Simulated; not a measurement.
# V_F in ScOF: formation energy and charge states

An F vacancy (V_F) in ScOF (P2₁/c), in a supercell of 48 atoms, by PBEsol. Formation energies are given with chemical potentials of the pure elements. For F this is the F-rich limit, where the defect costs the most; other conditions shift all charge states alike. The solid line is the lowest formation energy, dotted lines continue each charge state, and the slope is the charge.

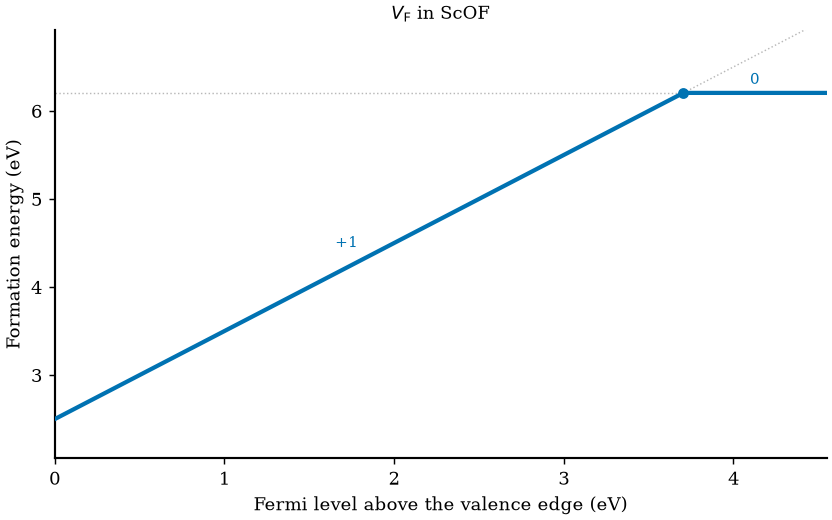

As the Fermi level rises through the gap, the lowest state goes +1 → 0. The transition level is ε(+1/0) = 3.70 eV above the valence edge.

| charge state | formation energy at the valence edge (eV) | at the conduction edge (eV) |
| --- | --- | --- |
| +1 | 2.50 | 7.05 |
| 0 | 6.20 | 6.20 |

Charge states from +1 to 0 were run. The corrections for finite cell size reach 0.02 eV. PBEsol gives a gap of 4.55 eV, probably less than the measured one, and it can misplace deep levels by an eV or more. Whether ScOF takes this structure at room conditions isn't tested here.

Unless a measurement is named, the values are calculated.

Measured cost of this study's runs, whether or not they are used above, all on 4 threads of AMD EPYC 9R45 (Zen 5), shared host:

| run | level | formula | atoms | charge | k-mesh | cutoff | wall time |
| --- | --- | --- | --- | --- | --- | --- | --- |
| relaxation of atoms | PBEsol | Sc16O16F15 | 47 | +1 | 1×1×1 | 420 eV | 6.3 s |
| relaxation of atoms | PBEsol, spin-polarised | Sc16O16F15 | 47 | 0 | 1×1×1 | 420 eV | 15 s |
| relaxation of atoms | PBEsol | ScOF | 48 | 0 | 1×1×1 | 420 eV | 4.9 s |
| SCF, from a saved state | PBEsol | Sc16O16F15 | 47 | +1 | 1×1×1 | 420 eV | 1.2 s |
| SCF, from a saved state | PBEsol, spin-polarised | Sc16O16F15 | 47 | 0 | 1×1×1 | 420 eV | 4.1 s |
| SCF and fields at the nuclei, from a saved state | PBEsol, spin-polarised | Sc16O16F15 | 47 | 0 | 1×1×1 | 420 eV | 5 s |
| SCF | PBEsol | ScOF | 48 | 0 | 1×1×1 | 420 eV | 1.9 s |
| SCF and bands | PBEsol | ScOF | 12 | 0 | 6×6×6 | 420 eV | 10 s |
| place-levels (post-processing) | PBEsol | Sc16O16F15 | 47 | 0 | – | – | 0.14 s |

Each time is that of one step. Some steps read the files of earlier runs, which need not all be listed here.
